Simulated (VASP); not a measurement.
# Ta2O5: X-ray absorption with a core hole, part 2 of 5

Aim: an X-ray absorption edge of Ta2O5 by the supercell core-hole method. The cell has space group P2/m, a computed entry that need not be the common form of this compound. The start is a computed cell from the Materials Project.

VASP 6.6.1, plane waves and PAW; the level of theory is named at each step.

So far. Step 2 (Relaxation): At r2SCAN, with these data sets, the largest force is down to 0.0053 eV/Å.

**3. Supercell without a hole**

This step: LDA; plane waves and PAW (O, Ta_pv, O) (VASP 6.6.1).

System of this step: Ta2O5. The cell holds 56 atoms: 40 O and 16 Ta. Cell: a = 7.683 Å, b = 7.725 Å, c = 13.555 Å, α = 90.0°, β = 105.6°, γ = 90.0°. It derives from Ta2O5, repeated 2×2×2. Nearest the centre at fractional (0.331, 0.250, 0.399): O1 at 0.00 Å, Ta2 at 1.93 Å, Ta4 at 1.93 Å, O51 at 2.75 Å, O49 at 2.75 Å, O39 at 2.75 Å, O37 at 2.75 Å, O33 at 2.78 Å.

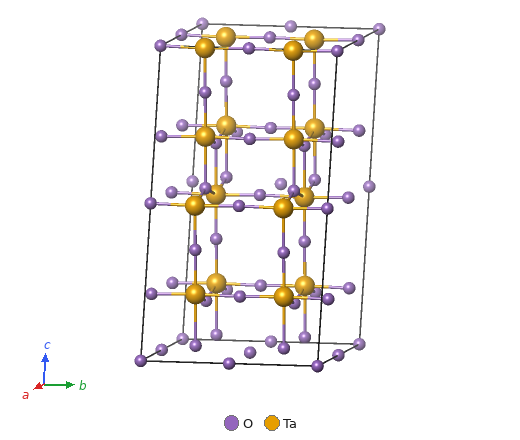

The cell of this step (oxygen purple, tantalum orange). Bonds to atoms that aren't drawn are left out. Some periodic images of atoms are drawn too.

The cell without a hole gives, with ICORELEVEL = 1, the Kohn-Sham core levels of the initial state. It is a supercell, which puts a hole 7.7 Å from its nearest image.

File INCAR:

```
SYSTEM = Ta2O5
PREC = Accurate
ENCUT = 400
EDIFF = 1E-05
NELM = 100
ISMEAR = 0
SIGMA = 0.05
LREAL = Auto
ALGO = Fast
GGA = CA
NBANDS = 248
LASPH = .TRUE.
LWAVE = .FALSE.
LCHARG = .FALSE.
NCORE = 8
ICORELEVEL = 1
```

File POSCAR:

```
Ta2O5
1.0
    7.6828160278      0.0000000000      0.0000000000
    0.0000000000      7.7254315000      0.0000000000
   -3.6378842890      0.0000000000     13.0579188402
O Ta O
1 16 39
Direct
    0.3309113707      0.2500000000      0.3993194340
    0.3242191352      0.0000000000      0.3956512636
    0.3242191352      0.0000000000      0.8956512636
    0.3242191352      0.5000000000      0.3956512636
    0.3242191352      0.5000000000      0.8956512636
    0.8242191352      0.0000000000      0.3956512636
    0.8242191352      0.0000000000      0.8956512636
    0.8242191352      0.5000000000      0.3956512636
    0.8242191352      0.5000000000      0.8956512636
    0.1757808648      0.0000000000      0.1043487364
    0.1757808648      0.0000000000      0.6043487364
    0.1757808648      0.5000000000      0.1043487364
    0.1757808648      0.5000000000      0.6043487364
    0.6757808648      0.0000000000      0.1043487364
    0.6757808648      0.0000000000      0.6043487364
    0.6757808648      0.5000000000      0.1043487364
    0.6757808648      0.5000000000      0.6043487364
    0.3309113707      0.2500000000      0.8993194340
    0.3309113707      0.7500000000      0.3993194340
    0.3309113707      0.7500000000      0.8993194340
    0.8309113707      0.2500000000      0.3993194340
    0.8309113707      0.2500000000      0.8993194340
    0.8309113707      0.7500000000      0.3993194340
    0.8309113707      0.7500000000      0.8993194340
    0.1690886292      0.2500000000      0.1006805660
    0.1690886292      0.2500000000      0.6006805661
    0.1690886292      0.7500000000      0.1006805660
    0.1690886292      0.7500000000      0.6006805661
    0.6690886292      0.2500000000      0.1006805660
    0.6690886292      0.2500000000      0.6006805661
    0.6690886292      0.7500000000      0.1006805660
    0.6690886292      0.7500000000      0.6006805661
    0.0946197783      0.0000000000      0.4352215941
    0.0946197783      0.0000000000      0.9352215941
    0.0946197783      0.5000000000      0.4352215941
    0.0946197783      0.5000000000      0.9352215941
    0.5946197782      0.0000000000      0.4352215941
    0.5946197782      0.0000000000      0.9352215941
    0.5946197782      0.5000000000      0.4352215941
    0.5946197782      0.5000000000      0.9352215941
    0.4053802218      0.0000000000      0.0647784059
    0.4053802218      0.0000000000      0.5647784059
    0.4053802218      0.5000000000      0.0647784059
    0.4053802218      0.5000000000      0.5647784059
    0.9053802217      0.0000000000      0.0647784059
    0.9053802217      0.0000000000      0.5647784059
    0.9053802217      0.5000000000      0.0647784059
    0.9053802217      0.5000000000      0.5647784059
    0.2500000000      0.0000000000      0.2500000000
    0.2500000000      0.0000000000      0.7500000000
    0.2500000000      0.5000000000      0.2500000000
    0.2500000000      0.5000000000      0.7500000000
    0.7500000000      0.0000000000      0.2500000000
    0.7500000000      0.0000000000      0.7500000000
    0.7500000000      0.5000000000      0.2500000000
    0.7500000000      0.5000000000      0.7500000000
```

File KPOINTS:

```
Automatic mesh
0
Gamma
2 2 2
0 0 0
```

The projector-augmented-wave data sets are O, Ta_pv and O (PBE family, release 64).

The run is started by

```
mpirun -np 8 vasp_std
```

Output:

```text
[banner, memory and clock lines left out]
running    8 mpi-ranks, on    1 nodes
 distrk:  each k-point on    8 cores,    1 groups
 distr:  one band on    8 cores,    1 groups

 POSCAR found type information on POSCAR O TaO
 POSCAR found :  3 types and      56 ions
 [... a notice as in an earlier step ...]

 [... a notice as in an earlier step ...]

 LDA part: xc-table for (Slater(with rela. corr.)+CA(PZ))
 , standard interpolation
 POSCAR, INCAR and KPOINTS ok, starting setup
 FFT: planning ... GRIDC
 FFT: planning ... GRID_SOFT
 FFT: planning ... GRID
 WAVECAR not read
 entering main loop
       N       E                     dE             d eps       ncg     rms          rms(c)
DAV:   1     0.357480254245E+04    0.35748E+04   -0.20355E+05  4008   0.137E+03
DAV:   2    -0.369293626206E+03   -0.39441E+04   -0.38021E+04  4648   0.426E+02
DAV:   3    -0.696719977934E+03   -0.32743E+03   -0.32523E+03  4416   0.126E+02
DAV:   4    -0.704479581212E+03   -0.77596E+01   -0.77262E+01  4696   0.199E+01
DAV:   5    -0.704701095133E+03   -0.22151E+00   -0.22099E+00  4608   0.301E+00    0.141E+02
RMM:   6    -0.592854345208E+03    0.11185E+03   -0.50348E+02  4582   0.394E+01    0.572E+01
RMM:   7    -0.596131054693E+03   -0.32767E+01   -0.87945E+01  5370   0.138E+01    0.240E+01
RMM:   8    -0.595367395172E+03    0.76366E+00   -0.18711E+01  4546   0.834E+00    0.615E+00
RMM:   9    -0.594577855020E+03    0.78954E+00   -0.41268E+00  4875   0.362E+00    0.106E+00
RMM:  10    -0.594662178478E+03   -0.84323E-01   -0.10824E+00  5393   0.152E+00    0.114E+00
RMM:  11    -0.594660081322E+03    0.20972E-02   -0.36089E-01  4798   0.114E+00    0.109E+00
RMM:  12    -0.594637167655E+03    0.22914E-01   -0.62455E-02  5015   0.475E-01    0.329E-01
RMM:  13    -0.594645915739E+03   -0.87481E-02   -0.10230E-01  5185   0.479E-01    0.611E-01
RMM:  14    -0.594639234895E+03    0.66808E-02   -0.14622E-02  4819   0.230E-01    0.290E-01
RMM:  15    -0.594638385178E+03    0.84972E-03   -0.14471E-02  4769   0.189E-01    0.497E-02
RMM:  16    -0.594638564001E+03   -0.17882E-03   -0.20809E-03  5414   0.650E-02    0.623E-02
RMM:  17    -0.594638557165E+03    0.68358E-05   -0.29721E-04  4914   0.217E-02    0.578E-02
RMM:  18    -0.594638507061E+03    0.50104E-04   -0.89231E-05  4428   0.152E-02    0.316E-02
RMM:  19    -0.594638493225E+03    0.13837E-04   -0.12668E-04  4309   0.169E-02    0.362E-03
RMM:  20    -0.594638494837E+03   -0.16127E-05   -0.20004E-05  2824   0.635E-03
   1 F= -.59463849E+03 E0= -.59463849E+03  d E =-.684913E-20
```

Run time: 8.8 min. Hardware: 8 MPI ranks of AMD EPYC 7R43, shared host; peak memory 1.5 GiB; 70 min of CPU time.

Parts of OUTCAR (step 3):

```text
  LATTYP: Found a simple monoclinic cell.
 ALAT       =     7.6828160278
 B/A-ratio  =     1.0055468557
 C/A-ratio  =     1.7643530617
 COS(beta)  =    -0.2683755528

 Subroutine GETGRP returns: Found  2 space group operations
 (whereof  1 operations were pure point group operations)

The static configuration has the point symmetry C_1 .
 The point group associated with its full space group is C_1h.

 Found      8 irreducible k-points:

   k-points           NKPTS =      8   k-points in BZ     NKDIM =      8   number of bands    NBANDS=    248

   dimension x,y,z NGX =    50 NGY =   50 NGZ =   90
   dimension x,y,z NGXF=   100 NGYF=  100 NGZF=  180

   ENCUT  =  400.0 eV  29.40 Ry    5.42 a.u.  12.53 12.60 22.11*2*pi/ulx,y,z

   NELECT =     416.0000    total number of electrons

 the core state eigenenergies are
   1-  1s   -503.4866
   2-  1s -67337.3956  2s -11563.2323  2p -10130.4035  3s  -2644.6951  3p  -2218.7364
       3d  -1722.4878  4s   -534.6600  4p   -394.9673  4d   -216.3484  4f    -18.9433
       5s    -66.9769
   3-  1s -67337.3957  2s -11563.2324  2p -10130.4035  3s  -2644.6951  3p  -2218.7365
       3d  -1722.4879  4s   -534.6600  4p   -394.9673  4d   -216.3485  4f    -18.9433
       5s    -66.9769
   4-  1s -67337.3956  2s -11563.2323  2p -10130.4035  3s  -2644.6951  3p  -2218.7364
       3d  -1722.4878  4s   -534.6600  4p   -394.9673  4d   -216.3484  4f    -18.9433
       5s    -66.9769
   5-  1s -67337.3957  2s -11563.2324  2p -10130.4035  3s  -2644.6951  3p  -2218.7365
       3d  -1722.4879  4s   -534.6600  4p   -394.9673  4d   -216.3485  4f    -18.9433
       5s    -66.9769
   6-  1s -67337.3957  2s -11563.2323  2p -10130.4035  3s  -2644.6951  3p  -2218.7365
       3d  -1722.4879  4s   -534.6600  4p   -394.9673  4d   -216.3484  4f    -18.9433
       5s    -66.9769
   7-  1s -67337.3957  2s -11563.2323  2p -10130.4035  3s  -2644.6951  3p  -2218.7365
       3d  -1722.4879  4s   -534.6600  4p   -394.9673  4d   -216.3484  4f    -18.9433
       5s    -66.9769
   8-  1s -67337.3957  2s -11563.2323  2p -10130.4035  3s  -2644.6951  3p  -2218.7365
       3d  -1722.4879  4s   -534.6600  4p   -394.9673  4d   -216.3484  4f    -18.9433
       5s    -66.9769
   9-  1s -67337.3957  2s -11563.2323  2p -10130.4035  3s  -2644.6951  3p  -2218.7365
       3d  -1722.4879  4s   -534.6600  4p   -394.9673  4d   -216.3484  4f    -18.9433
       5s    -66.9769
  10-  1s -67337.3957  2s -11563.2324  2p -10130.4035  3s  -2644.6951  3p  -2218.7365
       3d  -1722.4879  4s   -534.6600  4p   -394.9673  4d   -216.3485  4f    -18.9433
       5s    -66.9769
  11-  1s -67337.3957  2s -11563.2323  2p -10130.4035  3s  -2644.6951  3p  -2218.7364
       3d  -1722.4879  4s   -534.6600  4p   -394.9673  4d   -216.3484  4f    -18.9433
       5s    -66.9769
  12-  1s -67337.3957  2s -11563.2324  2p -10130.4035  3s  -2644.6951  3p  -2218.7365
       3d  -1722.4879  4s   -534.6600  4p   -394.9673  4d   -216.3485  4f    -18.9433
       5s    -66.9769
  13-  1s -67337.3957  2s -11563.2323  2p -10130.4035  3s  -2644.6951  3p  -2218.7364
       3d  -1722.4879  4s   -534.6600  4p   -394.9673  4d   -216.3484  4f    -18.9433
       5s    -66.9769
  14-  1s -67337.3956  2s -11563.2323  2p -10130.4035  3s  -2644.6951  3p  -2218.7364
       3d  -1722.4878  4s   -534.6600  4p   -394.9673  4d   -216.3484  4f    -18.9433
[...]
55-  1s   -504.4156
  56-  1s   -504.4156

 E-fermi :   0.9859

 k-point     1 :       0.0000    0.0000    0.0000
  band No.  band energies     occupation
    ...
    204       0.3402      2.00000
    205       0.5459      2.00000
    206       0.5534      2.00000
    207       0.6405      2.00000
    208       0.6666      2.00000
    209       2.7403      0.00000
    210       2.7818      0.00000
    211       3.0412      0.00000
    212       3.0599      0.00000
    213       3.1763      0.00000
    ...

 k-point     2 :       0.5000    0.0000    0.0000
  band No.  band energies     occupation
    ...
    204       0.0711      2.00000
    205       0.3763      2.00000
    206       0.3763      2.00000
    207       0.4789      2.00000
    208       0.4789      2.00000
    209       2.8818      0.00000
    210       2.8818      0.00000
    211       3.1445      0.00000
    212       3.1445      0.00000
    213       3.6329      0.00000
    ...

  Total      -47.1533244    -44.8316503    -48.6372140      0.0000000      0.0000000     -0.7035327
  in kB      -97.4778080    -92.6783223   -100.5453818      0.0000000      0.0000000     -1.4543794
  external PRESSURE =     -96.9005040 kB  Pullay stress =       0.0000000 kB

  energy-cutoff  :      400.00
  volume of cell :      775.03
      direct lattice vectors                 reciprocal lattice vectors
     7.682816028  0.000000000  0.000000000     0.130160607  0.000000000  0.036262228
     0.000000000  7.725431500  0.000000000     0.000000000  0.129442608  0.000000000
    -3.637884289  0.000000000 13.057918840     0.000000000  0.000000000  0.076581882

 POSITION                                       TOTAL-FORCE (eV/Angst)
 -----------------------------------------------------------------------------------
      1.08965      1.93136      5.21428         0.033754      0.000000      0.056221
      1.05158      0.00000      5.16638        -0.056944      0.000020      0.132042
     -0.76736      0.00000     11.69534        -0.056932     -0.000031      0.132021
      1.05158      3.86272      5.16638        -0.056944     -0.000020      0.132042
     -0.76736      3.86272     11.69534        -0.056932      0.000031      0.132021
      4.89299      0.00000      5.16638        -0.056929      0.000042      0.132029
      3.07405      0.00000     11.69534        -0.056949     -0.000012      0.132013
      4.89299      3.86272      5.16638        -0.056929     -0.000042      0.132029
      3.07405      3.86272     11.69534        -0.056949      0.000012      0.132013
      0.97088      0.00000      1.36258         0.056947     -0.000021     -0.132024
     -0.84806      0.00000      7.89154         0.056928      0.000009     -0.132036
      0.97088      3.86272      1.36258         0.056947      0.000021     -0.132024
     -0.84806      3.86272      7.89154         0.056928     -0.000009     -0.132036
      4.81229      0.00000      1.36258         0.056929      0.000015     -0.132025
      2.99335      0.00000      7.89154         0.056946     -0.000002     -0.132009
      4.81229      3.86272      1.36258         0.056929     -0.000015     -0.132025
      2.99335      3.86272      7.89154         0.056946      0.000002     -0.132009
     -0.72929      1.93136     11.74324         0.033759      0.000000      0.056212
      1.08965      5.79407      5.21428         0.033759      0.000000      0.056217
     -0.72929      5.79407     11.74324         0.033758      0.000000      0.056215
      4.93106      1.93136      5.21428         0.033761      0.000000      0.056224
      3.11212      1.93136     11.74324         0.033759      0.000000      0.056215
      4.93106      5.79407      5.21428         0.033750      0.000000      0.056220
      3.11212      5.79407     11.74324         0.033750      0.000000      0.056208
      0.93281      1.93136      1.31468        -0.033746      0.000000     -0.056223
     -0.88613      1.93136      7.84364        -0.033747      0.000000     -0.056216
      0.93281      5.79407      1.31468        -0.033753      0.000000     -0.056219
     -0.88613      5.79407      7.84364        -0.033753      0.000000     -0.056210
      4.77422      1.93136      1.31468        -0.033748      0.000000     -0.056233
      2.95528      1.93136      7.84364        -0.033747      0.000000     -0.056212
      4.77422      5.79407      1.31468        -0.033754      0.000000     -0.056215
      2.95528      5.79407      7.84364        -0.033753      0.000000     -0.056210
     -0.85634      0.00000      5.68309         0.010374     -0.000006      0.084610
     -2.67528      0.00000     12.21205         0.010367     -0.000001      0.084586
     -0.85634      3.86272      5.68309         0.010374      0.000006      0.084610
     -2.67528      3.86272     12.21205         0.010367      0.000001      0.084586
      2.98507      0.00000      5.68309         0.010358      0.000004      0.084624
      1.16613      0.00000     12.21205         0.010375     -0.000010      0.084581
[...]
-----------------------------------------------------------------------------------
    total drift:                                0.000024      0.000000      0.000003

  FREE ENERGIE OF THE ION-ELECTRON SYSTEM (eV)
  ---------------------------------------------------
  free  energy   TOTEN  =      -594.6384948375 eV

  energy  without entropy=     -594.6384948375  energy(sigma->0) =     -594.63849484

[... 6 further parts left out ...]
```

These are scalar-relativistic Kohn-Sham levels of the ground state, with no core hole, so they are not binding energies. The PAW data sets were made with PBE, though LDA sets exist; this is a small mismatch.

This step gave:

```yaml
free_energy_toten: -594.6385 eV
fermi_energy: 0.9859 eV
pressure: -9.690 GPa
```

The two shallowest core shells, for the first atom of each element alone. Core levels, by row:

```csv
atom,shell,level below the valence-band top (eV)
O1,1s,504.2
Ta2,5s,67.64
Ta2,4f,19.61
```

(Part 2 of 5 ends here.)

[Lines on the potential files, build, host, timing and source positions are cut from VASP's logs without a mark.]

[Logs are printed without paths, hosts, clocks, repeated set-up lines and the standing remarks that a program may print on its own settings, such as how far it seeks lower states.]

[Hosts, paths, dates, database ids (printed as entryN), source tags and the programs' standing remarks are cut or masked in the printed files.]
